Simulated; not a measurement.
## Charge state 0 of C_S in ZnS (F-43m)

Aim: the structure, spin and electronic states of C_S in ZnS (F-43m) with charge 0. The model is a cell of 54 host atoms with 1 S taken out and 1 C put in.

Program: an electronic-structure code. Level of theory: plane-wave PAW DFT, r2SCAN; relaxation and single points of a defect supercell. Results are calculated unless marked as measured.

### 1. The starting structure

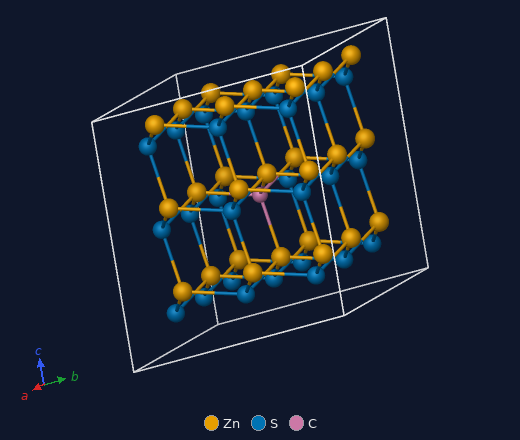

Start, viewed slightly off an axis; zinc orange, sulfur blue, carbon pink.

The cell holds 54 atoms: 27 Zn, 26 S and 1 C. Cell: a = 11.435 Å, b = 11.435 Å, c = 11.435 Å, α = 60.0°, β = 60.0°, γ = 60.0°. It derives from ZnS (space group F-43m). Nearest the centre at fractional (0.250, 0.583, 0.583): C10 at 0.00 Å, Zn35 at 2.33 Å, Zn17 at 2.33 Å, Zn29 at 2.33 Å, Zn33 at 2.33 Å, S16 at 3.81 Å, S12 at 3.81 Å, S52 at 3.81 Å.

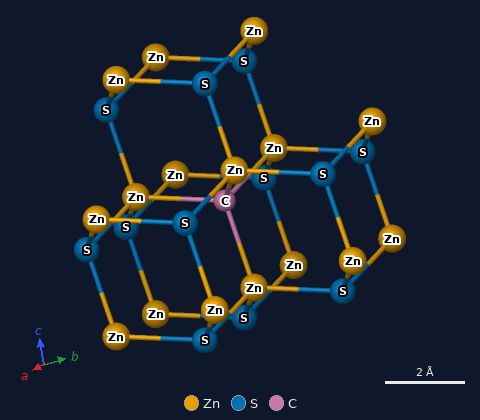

The atoms within 5 Å of the centre.

The host's dielectric constants go in as inputs: 6.09 for the electrons alone, 9.21 with the ions, computed on the host (DFPT, PBEsol, on the r2SCAN cell), and a cell off the functional's own equilibrium shifts the ionic part.

The cell's shortest repeat is 11.4 Å.

### 2. Relaxation, r2SCAN

Each atom starts 0.05 Å or so off its site in a random direction: a symmetric start keeps its symmetry, and would miss off-centre moves and Jahn–Teller distortions. Forces are taken at one point at (¼, ¼, ¼).

A first try with fixed occupations did not converge (60 cycles in all, 1.8 min). This run has a Fermi–Dirac width of 0.01 eV.

Contents of q0.relax_smeared/input.yaml:

```yaml
crystal:
  lattice:
    - [0.0, 8.08548368, 8.08548368]
    - [8.08548368, 0.0, 8.08548368]
    - [8.08548368, 8.08548368, 0.0]
  atoms:
    - { symbol: Zn, position: [0.0, 0.0, 0.0] }
    - { symbol: S, position: [0.25, 0.25, 0.25] }
    - { symbol: Zn, position: [0.0, 0.0, 0.33333333] }
    - { symbol: S, position: [0.25, 0.25, 0.58333333] }
    - { symbol: Zn, position: [0.0, 0.0, 0.66666667] }
    - { symbol: S, position: [0.25, 0.25, 0.91666667] }
    - { symbol: Zn, position: [0.0, 0.33333333, 0.0] }
    - { symbol: S, position: [0.25, 0.58333333, 0.25] }
    - { symbol: Zn, position: [0.0, 0.33333333, 0.33333333] }
    - { symbol: C, position: [0.25, 0.58333333, 0.58333333] }
    - { symbol: Zn, position: [0.0, 0.33333333, 0.66666667] }
    - { symbol: S, position: [0.25, 0.58333333, 0.91666667] }
    - { symbol: Zn, position: [0.0, 0.66666667, 0.0] }
    - { symbol: S, position: [0.25, 0.91666667, 0.25] }
    - { symbol: Zn, position: [0.0, 0.66666667, 0.33333333] }
    - { symbol: S, position: [0.25, 0.91666667, 0.58333333] }
    - { symbol: Zn, position: [0.0, 0.66666667, 0.66666667] }
    - { symbol: S, position: [0.25, 0.91666667, 0.91666667] }
    - { symbol: Zn, position: [0.33333333, 0.0, 0.0] }
    - { symbol: S, position: [0.58333333, 0.25, 0.25] }
    - { symbol: Zn, position: [0.33333333, 0.0, 0.33333333] }
    - { symbol: S, position: [0.58333333, 0.25, 0.58333333] }
    - { symbol: Zn, position: [0.33333333, 0.0, 0.66666667] }
    - { symbol: S, position: [0.58333333, 0.25, 0.91666667] }
    - { symbol: Zn, position: [0.33333333, 0.33333333, 0.0] }
    - { symbol: S, position: [0.58333333, 0.58333333, 0.25] }
    - { symbol: Zn, position: [0.33333333, 0.33333333, 0.33333333] }
    - { symbol: S, position: [0.58333333, 0.58333333, 0.58333333] }
    - { symbol: Zn, position: [0.33333333, 0.33333333, 0.66666667] }
    - { symbol: S, position: [0.58333333, 0.58333333, 0.91666667] }
    - { symbol: Zn, position: [0.33333333, 0.66666667, 0.0] }
    - { symbol: S, position: [0.58333333, 0.91666667, 0.25] }
    - { symbol: Zn, position: [0.33333333, 0.66666667, 0.33333333] }
    - { symbol: S, position: [0.58333333, 0.91666667, 0.58333333] }
    - { symbol: Zn, position: [0.33333333, 0.66666667, 0.66666667] }
    - { symbol: S, position: [0.58333333, 0.91666667, 0.91666667] }
    - { symbol: Zn, position: [0.66666667, 0.0, 0.0] }
    - { symbol: S, position: [0.91666667, 0.25, 0.25] }
    - { symbol: Zn, position: [0.66666667, 0.0, 0.33333333] }
    - { symbol: S, position: [0.91666667, 0.25, 0.58333333] }
    - { symbol: Zn, position: [0.66666667, 0.0, 0.66666667] }
    - { symbol: S, position: [0.91666667, 0.25, 0.91666667] }
    - { symbol: Zn, position: [0.66666667, 0.33333333, 0.0] }
    - { symbol: S, position: [0.91666667, 0.58333333, 0.25] }
    - { symbol: Zn, position: [0.66666667, 0.33333333, 0.33333333] }
    - { symbol: S, position: [0.91666667, 0.58333333, 0.58333333] }
    - { symbol: Zn, position: [0.66666667, 0.33333333, 0.66666667] }
    - { symbol: S, position: [0.91666667, 0.58333333, 0.91666667] }
    - { symbol: Zn, position: [0.66666667, 0.66666667, 0.0] }
    - { symbol: S, position: [0.91666667, 0.91666667, 0.25] }
    - { symbol: Zn, position: [0.66666667, 0.66666667, 0.33333333] }
    - { symbol: S, position: [0.91666667, 0.91666667, 0.58333333] }
    - { symbol: Zn, position: [0.66666667, 0.66666667, 0.66666667] }
    - { symbol: S, position: [0.91666667, 0.91666667, 0.91666667] }
  host:
    repeats: [3, 3, 3]
    atoms:
      - { symbol: Zn, position: [0.0, 0.0, 0.0] }
      - { symbol: S, position: [0.75, 0.75, 0.75] }
basis:
  ecutwfc: 500
  xc_grid: 2
hamiltonian:
  xc: r2scan
  pseudopotentials: { kind: paw, paw: { folder: soft_1 } }
kpoints:
  mp_grid: { grid: [1, 1, 1], shift: [0.25, 0.25, 0.25] }
scf:
  occupations: { method: fermi_dirac, width: 0.01 }
  max_iter: 60
output:
  forces: true
  charged_corrections:
    epsilon: 6.09
    static_epsilon: 9.21
    defect_position: [0.25, 0.583333, 0.583333]
relax:
  f_tol: 0.02
  max_steps: 80
  random_displacement: { amplitude: 0.05, seed: 2850 }
checkpoint:
  write: "../q0.relax_smeared.run"
  compress: false
  write_wavefunctions: true
  write_every: 100000
```

On the command line:

```console
$ dft run input.yaml --threads 4 --pin off --max-ram 15073MiB --backend cpu --events-out ev --progress --plain --runs-dir out
```

Numbers of over 12 decimals in the logs are rounded to 6 here.

Log:

```text
[... repeated set-up lines and file paths are left out, and long positions are rounded to six places ...]
Engine: dft, aarch64-unknown-linux-gnu
Pseudopotentials: kind: paw
Pseudopotential: Zn, paw, valence charge 12, recommended cutoff 500 eV (meta_gga), soft_1/Zn.paw
Pseudopotential: S, paw, valence charge 6, recommended cutoff 500 eV (meta_gga), soft_1/S.paw
Pseudopotential: C, paw, valence charge 4, recommended cutoff 500 eV (meta_gga), soft_1/C.paw
Functional definition: r2SCAN
  parameter k0 = 0.174
  parameter k1 = 0.065
  parameter a1 = 4.9479
  exchange = r2scan_x(k0 = k0, k1 = k1, a1 = a1)
  correlation = r2scan_c
Crystal: 54 atoms, lattice volume = 1057.178 Å³
Basis set: ecut = 500 eV, 26813 PW (Γ), exchange–correlation on 180×180×180 points (8 copies of the dense FFT grid, shifted against one another)
Bands: 296, of which v1, the nominal top of the filled ones, is band 242 counted from 1 (241 counted from 0)
Symmetry: 1 space group operations
k-points: 1
Non-local potential: Zn, projectors of the file, l = 0: 2, l = 1: 2, l = 2: 3, l = 3: 1
Non-local potential: S, projectors of the file, l = 0: 2, l = 1: 2, l = 2: 1
Non-local potential: C, projectors of the file, l = 0: 2, l = 1: 2, l = 2: 1
PAW form: soft (Blöchl's): semilocal exchange-correlation on the pseudo side does not see the compensation charge
PAW frozen core: Zn, regenerated for the run's functional (the file was generated under x = pbe(κ = 0.804, μ = 0.219515), c = pbe(β = 0.066725))
PAW frozen core: S, regenerated for the run's functional (the file was generated under x = pbe(κ = 0.804, μ = 0.219515), c = pbe(β = 0.066725))
PAW frozen core: C, regenerated for the run's functional (the file was generated under x = pbe(κ = 0.804, μ = 0.219515), c = pbe(β = 0.066725))
PAW one-centre angular grid: Zn, 590 points (default); XC on 160 Gauss nodes
PAW one-centre angular grid: S, 302 points (default); XC on 160 Gauss nodes
PAW one-centre angular grid: C, 302 points (default); XC on 219 of its mesh's 2255 points in the sphere
Initial density: superposition of atomic densities (chi_scale 0.1, normalization cell, long waves kept (reshape's long-wave potential 0.06 eV rms))
Initial wavefunctions: pseudopotential atomic-orbital guess
Functional: x = r2scan, c = r2scan; τ floored in thin density (d = 2e-4 eV/Å³)
SCF iter   1: F=—  HF=-113640.050552 eV  |F-HF|=—  |Δ(HF+E_count)|=         —  Δρ=5.41e-2  dr2=2.31e1  dr2_τ=6.35e-1  ethr=3.10e-3  ⟨swp⟩=6.0  Hψ=1324  notcnv=0  defer=35
preconditioner: auto → Resta (q_TF=auto, 2.395 Å⁻¹)  ε∞=5.6  [insulator: Δε(μ)=0.054 eV  Ē_g=11.666 eV  σ=0.010 eV  W_gap=0.87  n_scr=258 (ndim 8)  ℏωp=25.1 eV  f_vac=0.000  D(μ)=24.05/eV (n_scr^D=168)  ε∞_Penn≈5.6]
SCF iter   2: F=—  HF=-113637.912134 eV  |F-HF|=—  |Δ(HF+E_count)|=    2.14e0  Δρ=2.08e-2  dr2=4.01e0  dr2_τ=2.62e-1  ethr=3.10e-3  ⟨swp⟩=2.0  Hψ=562  notcnv=0  defer=49
SCF iter   3: F=—  HF=-113637.901995 eV  |F-HF|=—  |Δ(HF+E_count)|=   1.01e-2  Δρ=1.61e-2  dr2=2.18e0  dr2_τ=4.04e-2  ethr=8.28e-4  ⟨swp⟩=3.0  Hψ=568  notcnv=0  defer=46
SCF iter   4: F=—  HF=-113638.104854 eV  |F-HF|=—  |Δ(HF+E_count)|=   2.03e-1  Δρ=1.29e-2  dr2=1.60e0  dr2_τ=5.31e-2  ethr=4.51e-4  ⟨swp⟩=5.0  Hψ=484  notcnv=0  defer=46
SCF iter   5: F=—  HF=-113638.002834 eV  |F-HF|=—  |Δ(HF+E_count)|=   1.02e-1  Δρ=8.06e-3  dr2=5.75e-1  dr2_τ=7.21e-3  ethr=3.30e-4  ⟨swp⟩=2.0  Hψ=565  notcnv=0  defer=46
SCF iter   6: F=—  HF=-113637.983680 eV  |F-HF|=—  |Δ(HF+E_count)|=   1.92e-2  Δρ=6.33e-3  dr2=3.85e-1  dr2_τ=5.02e-3  ethr=1.19e-4  ⟨swp⟩=2.0  Hψ=472  notcnv=0  defer=46
SCF iter   7: F=—  HF=-113638.013638 eV  |F-HF|=—  |Δ(HF+E_count)|=   3.00e-2  Δρ=1.01e-2  dr2=8.65e-1  dr2_τ=1.29e-2  ethr=7.95e-5  ⟨swp⟩=4.0  Hψ=480  notcnv=0  defer=46  recentre
SCF iter   8: F=—  HF=-113637.976005 eV  |F-HF|=—  |Δ(HF+E_count)|=   3.76e-2  Δρ=3.26e-3  dr2=9.46e-2  dr2_τ=2.07e-3  ethr=7.95e-5  ⟨swp⟩=2.0  Hψ=474  notcnv=0  defer=46
SCF iter   9: F=—  HF=-113637.977339 eV  |F-HF|=—  |Δ(HF+E_count)|=   1.33e-3  Δρ=3.40e-3  dr2=1.06e-1  dr2_τ=8.77e-4  ethr=1.95e-5  ⟨swp⟩=1.0  Hψ=341  notcnv=0  defer=46
SCF iter  10: F=—  HF=-113637.982997 eV  |F-HF|=—  |Δ(HF+E_count)|=   5.66e-3  Δρ=5.01e-3  dr2=2.36e-1  dr2_τ=3.62e-3  ethr=1.95e-5  ⟨swp⟩=4.0  Hψ=479  notcnv=0  defer=46
SCF iter  11: F=—  HF=-113637.977646 eV  |F-HF|=—  |Δ(HF+E_count)|=   5.35e-3  Δρ=3.60e-3  dr2=1.20e-1  dr2_τ=3.85e-4  ethr=1.95e-5  ⟨swp⟩=1.0  Hψ=250  notcnv=0  defer=46
SCF iter  12: F=—  HF=-113637.974273 eV  |F-HF|=—  |Δ(HF+E_count)|=   3.37e-3  Δρ=8.75e-4  dr2=7.26e-3  dr2_τ=3.16e-5  ethr=1.95e-5  ⟨swp⟩=1.0  Hψ=250  notcnv=0  defer=46
SCF iter  13: F=—  HF=-113637.974749 eV  |F-HF|=—  |Δ(HF+E_count)|=   4.75e-4  Δρ=1.14e-4  dr2=1.42e-4  dr2_τ=1.68e-6  ethr=1.50e-6  ⟨swp⟩=2.0  Hψ=297  notcnv=0  defer=46
SCF iter  14: F=—  HF=-113637.974760 eV  |F-HF|=—  |Δ(HF+E_count)|=   1.09e-5  Δρ=1.20e-4  dr2=1.36e-4  dr2_τ=2.21e-6  ethr=2.94e-8  ⟨swp⟩=2.0  Hψ=467  notcnv=0  defer=46
SCF iter  15: F=—  HF=-113637.974759 eV  |F-HF|=—  |Δ(HF+E_count)|=   7.79e-7  Δρ=5.38e-5  dr2=2.67e-5  dr2_τ=7.98e-7  ethr=2.81e-8  ⟨swp⟩=2.0  Hψ=467  notcnv=0  defer=46
SCF iter  16: F=-113637.974758 eV  HF=-113637.974759 eV  |F-HF|=1.90e-7  |Δ(HF+E_count)|=   4.05e-7  Δρ=1.41e-5  dr2=1.63e-6  dr2_τ=9.68e-8  ethr=2.07e-9  ⟨swp⟩=2.0  Hψ=1008  notcnv=0
SCF 1 converged in 16 iterations: F = -113637.974758 eV  dr2 = 1.63e-6
  greatest PAW one-centre occupation: 0.984 electrons in one spin orbital (limit 2), on the Zn atom at site 32 (counted from 0), in its partial waves of l = 2
relax step   1: F+E_penalty+E_count = -113637.97475840 eV  Δ(F+E_penalty+E_count) = +0.000e0 eV  max|allowed force component| = 1.279e0 eV/Å  Δτ_max = 0.0000 Å  (16 SCF iters, dr2 threshold 1.00e-5 eV, accepted)
[... the SCF cycles and remarks between the steps are left out from here to the last step ...]
relax step   2: F+E_penalty+E_count = -113639.23095720 eV  Δ(F+E_penalty+E_count) = -1.256e0 eV  max|allowed force component| = 1.074e0 eV/Å  Δτ_max = 0.1785 Å  (24 SCF iters, dr2 threshold 1.00e-4 eV, accepted)
relax step   3: F+E_penalty+E_count = -113639.64042110 eV  Δ(F+E_penalty+E_count) = -4.095e-1 eV  max|allowed force component| = 1.394e0 eV/Å  Δτ_max = 0.1977 Å  (13 SCF iters, dr2 threshold 7.20e-5 eV, accepted)
relax step   4: F+E_penalty+E_count = -113639.78645063 eV  Δ(F+E_penalty+E_count) = -1.460e-1 eV  max|allowed force component| = 1.540e-1 eV/Å  Δτ_max = 0.0841 Å  (5 SCF iters, dr2 threshold 1.00e-4 eV, accepted)
relax step   5: F+E_penalty+E_count = -113639.76472507 eV  Δ(F+E_penalty+E_count) = +2.173e-2 eV  max|allowed force component| = 3.385e-1 eV/Å  Δτ_max = 0.1874 Å  (9 SCF iters, dr2 threshold 1.48e-6 eV, rejected (line search))
relax step   6: F+E_penalty+E_count = -113639.82504594 eV  Δ(F+E_penalty+E_count) = -3.860e-2 eV  max|allowed force component| = 9.594e-2 eV/Å  Δτ_max = 0.0905 Å  (10 SCF iters, accepted)
relax step   7: F+E_penalty+E_count = -113639.82808245 eV  Δ(F+E_penalty+E_count) = -3.037e-3 eV  max|allowed force component| = 8.235e-2 eV/Å  Δτ_max = 0.0296 Å  (7 SCF iters, dr2 threshold 5.75e-7 eV, accepted)
relax step   8: F+E_penalty+E_count = -113639.83516276 eV  Δ(F+E_penalty+E_count) = -7.080e-3 eV  max|allowed force component| = 7.839e-2 eV/Å  Δτ_max = 0.0457 Å  (7 SCF iters, dr2 threshold 2.63e-6 eV, accepted)
relax step   9: F+E_penalty+E_count = -113639.83764093 eV  Δ(F+E_penalty+E_count) = -2.478e-3 eV  max|allowed force component| = 2.970e-2 eV/Å  Δτ_max = 0.0257 Å  (6 SCF iters, dr2 threshold 4.53e-6 eV, accepted)
relax step  10: F+E_penalty+E_count = -113639.83823609 eV  Δ(F+E_penalty+E_count) = -5.952e-4 eV  max|allowed force component| = 2.973e-2 eV/Å  Δτ_max = 0.0134 Å  (8 SCF iters, accepted)
relax step  11: F+E_penalty+E_count = -113639.83765573 eV  Δ(F+E_penalty+E_count) = +5.804e-4 eV  max|allowed force component| = 4.841e-2 eV/Å  Δτ_max = 0.0153 Å  (8 SCF iters, rejected (line search))
SCF iter   1: F=—  HF=-113639.834950 eV  |F-HF|=—  |Δ(HF+E_count)|=         —  Δρ=6.98e-4  dr2=4.14e-3  dr2_τ=3.76e-3  ethr=8.89e-6  ⟨swp⟩=6.0  Hψ=832  notcnv=0  defer=49
SCF iter   2: F=—  HF=-113639.837723 eV  |F-HF|=—  |Δ(HF+E_count)|=   2.77e-3  Δρ=2.90e-4  dr2=5.51e-4  dr2_τ=1.85e-5  ethr=8.55e-7  ⟨swp⟩=2.0  Hψ=562  notcnv=0  defer=49
SCF iter   3: F=—  HF=-113639.837756 eV  |F-HF|=—  |Δ(HF+E_count)|=   3.37e-5  Δρ=9.13e-5  dr2=9.64e-5  dr2_τ=6.02e-6  ethr=1.14e-7  ⟨swp⟩=2.0  Hψ=463  notcnv=0  defer=49
SCF iter   4: F=—  HF=-113639.838401 eV  |F-HF|=—  |Δ(HF+E_count)|=   6.44e-4  Δρ=4.98e-5  dr2=3.20e-5  dr2_τ=1.77e-6  ethr=1.99e-8  ⟨swp⟩=2.0  Hψ=463  notcnv=0  defer=49
SCF iter   5: F=—  HF=-113639.838401 eV  |F-HF|=—  |Δ(HF+E_count)|=   6.18e-8  Δρ=1.71e-5  dr2=3.10e-6  dr2_τ=5.43e-8  ethr=6.62e-9  ⟨swp⟩=2.0  Hψ=463  notcnv=0  defer=49
SCF iter   6: F=—  HF=-113639.838401 eV  |F-HF|=—  |Δ(HF+E_count)|=   5.48e-7  Δρ=7.16e-6  dr2=6.20e-7  dr2_τ=7.75e-9  ethr=6.41e-10  ⟨swp⟩=2.0  Hψ=463  notcnv=0  defer=49
SCF iter   7: F=—  HF=-113639.838401 eV  |F-HF|=—  |Δ(HF+E_count)|=   1.16e-8  Δρ=3.59e-6  dr2=1.42e-7  dr2_τ=2.17e-9  ethr=1.28e-10  ⟨swp⟩=2.0  Hψ=463  notcnv=0  defer=49
SCF iter   8: F=-113639.838401 eV  HF=-113639.838401 eV  |F-HF|=4.22e-9  |Δ(HF+E_count)|=   4.61e-9  Δρ=1.30e-6  dr2=1.81e-8  dr2_τ=2.95e-10  ethr=2.07e-11  ⟨swp⟩=5.0  Hψ=1022  notcnv=0
SCF 12 converged in 8 iterations: F = -113639.838401 eV  dr2 = 1.81e-8
relax step  12: F+E_penalty+E_count = -113639.83840142 eV  Δ(F+E_penalty+E_count) = -1.653e-4 eV  max|allowed force component| = 3.523e-3 eV/Å  Δτ_max = 0.0050 Å  (8 SCF iters, accepted)
NSCF: frozen V_eff on 1 k-points
the band table was solved once a step of the walk had ended and its energy, with any forces and stress, was formed, with the checks that follow a solve (1206 applications of the Hamiltonian). They found nothing against the state; [...]
iter 1 solved again at ethr=3.73e-12 eV; its pass at ethr=3.10e-3 eV (dr2=1.81e-8 eV) is discarded
SCF iter   1: F=—  HF=-113639.838401 eV  |F-HF|=—  |Δ(HF+E_count)|=         —  Δρ=1.30e-6  dr2=1.81e-8  dr2_τ=2.95e-10  ethr=3.73e-12  ⟨swp⟩=3.0  Hψ=1067  notcnv=0
SCF iter   2: F=-113639.838401 eV  HF=-113639.838401 eV  |F-HF|=4.66e-10  |Δ(HF+E_count)|=  6.40e-10  Δρ=5.77e-7  dr2=5.43e-9  dr2_τ=9.08e-11  ethr=3.73e-12  ⟨swp⟩=3.0  Hψ=758  notcnv=0
SCF 13 converged in 2 iterations: F = -113639.838401 eV  dr2 = 5.43e-9
NSCF: frozen V_eff on 1 k-points
the band table was solved once a step of the walk had ended and its energy, with any forces and stress, was formed, with the checks that follow a solve (902 applications of the Hamiltonian). They found nothing against the state; [...]
SCF converged after 2 iterations
Free energy (F): -113639.838401 eV
Harris-Foulkes:  -113639.838401 eV  (|F-HF|=4.66e-10)
Internal energy: -113639.838390 eV  (E = F + TS)
E sigma→0 (E₀):  -113639.838396 eV
Entropy (-TS):   -0.000012 eV (-0.000 meV/atom)
Fermi energy:    5.716441 eV
--- Per-component energies (eV) ---
  E_band       = -79.595102
  E_kinetic    = 6770.139416
  E_local      = -61416.519299  (includes V_loc(G=0)·N_el)
  E_nonlocal   = 23225.147682
  E_hartree    = 23480.559251
  E_xc         = -4112.250138
  E_vxc        = -3757.730701  (∫ρ·V_xc dr)
  E_paw        = -67880.954878  (= ΣΔE_a)
  E_vpaw       = -12044.503697  (= ΣTr[D̂ρ^β])
  E_aug_tail   = 0.001889  (compensation charges beyond the density's cutoff)
  E_vtau       = 182.752797  (kinetic-family band-sum trace: ∫τ·v_τ [+ j·A + Jᵃ·Aᵃ] dr)
  E_ewald      = -33698.152949
  E_core_change = -7.809364  (= ΣΔE_core)
  E_smearing   = -0.000012  (= −TS)
  E_closure    = -0.000000  (closes the sum)
  Σ components = -113639.838401   (vs F -113639.838401, Δ=0.00e0)
--- Forces (eV/Å), atoms counted from 1 ---
  atom   1  Zn     0.00023983     0.00005900     0.00044712
  atom   2  S      0.00079114    -0.00010629    -0.00028026
  [... 7 atoms left out ...]
  atom  10  C     -0.00097648    -0.00352606    -0.00236157
  [... 1 atom left out ...]
  atom  12  S     -0.00048920     0.00051010     0.00151352
  [... 3 atoms left out ...]
  atom  16  S     -0.00077713    -0.00044227     0.00018335
  atom  17  Zn     0.00027645     0.00008887     0.00145930
  [... 10 atoms left out ...]
  atom  28  S     -0.00137264     0.00234712     0.00186278
  atom  29  Zn    -0.00191844     0.00352391     0.00001929
  [... 3 atoms left out ...]
  atom  33  Zn     0.00075646     0.00052711     0.00090366
  [... 1 atom left out ...]
  atom  35  Zn     0.00155861     0.00172747     0.00039529
  [... 12 atoms left out ...]
  atom  48  S      0.00001015    -0.00152487     0.00063175
  [... 3 atoms left out ...]
  atom  52  S     -0.00132209    -0.00097212    -0.00015443
  [... 2 atoms left out ...]
  max |Σ_I F_I| component: 5.86e-4 eV/Å
--- Band table (eV) ---
  k-point 0: bands = ["-8.1081", "-7.7329", "-7.5440", "-7.5404", [... 288 left out ...] "12.5987", "12.6725", "12.8353", "12.8396"]
--- Relaxed structure (12 steps of the walk, 10 accepted, 0 SCFs on fresh bases) ---
  F+E_penalty+E_count = -113639.83840142 eV   max|allowed force component| = 3.523e-3 eV/Å
  atoms:
    - { symbol: Zn, position: [-0.001857, 0.002208, -0.000476] }
    - { symbol: S, position: [0.249745, 0.246974, 0.250352] }
    [... 7 atoms left out ...]
    - { symbol: C, position: [0.248419, 0.583522, 0.591175] }
    [... 1 atom left out ...]
    - { symbol: S, position: [0.248954, 0.584056, 0.919652] }
    [... 3 atoms left out ...]
    - { symbol: S, position: [0.250261, 0.911191, 0.587328] }
    - { symbol: Zn, position: [0.034405, 0.673770, 0.641311] }
    [... 10 atoms left out ...]
    - { symbol: S, position: [0.576005, 0.585381, 0.587369] }
    - { symbol: Zn, position: [0.338588, 0.369578, 0.641319] }
    [... 3 atoms left out ...]
    - { symbol: Zn, position: [0.311889, 0.647059, 0.366228] }
    [... 1 atom left out ...]
    - { symbol: Zn, position: [0.314862, 0.650011, 0.670008] }
    [... 12 atoms left out ...]
    - { symbol: S, position: [0.921307, 0.588212, 0.907065] }
    [... 3 atoms left out ...]
    - { symbol: S, position: [0.915422, 0.921673, 0.581589] }
    [... 2 atoms left out ...]
```

Run time: 7.3 min. Hardware: 4 threads of Arm Neoverse V1, shared host; peak memory 2.9 GiB; 28 min of CPU time.

[end of part 1 of 2]

[Logs are printed without paths, hosts, clocks, repeated set-up lines and the standing remarks that a program may print on its own settings, such as how far it seeks lower states.]

[Hosts, paths, dates, database ids (printed as entryN), source tags and the programs' standing remarks are cut or masked in the printed files.]

[A defect's name tells the site on which it was built; relaxed atoms can leave that site.]

[For some hosts the program warned that the k-mesh of the response run may be too coarse for force constants and the static dielectric constant; such warnings are not shown here.]
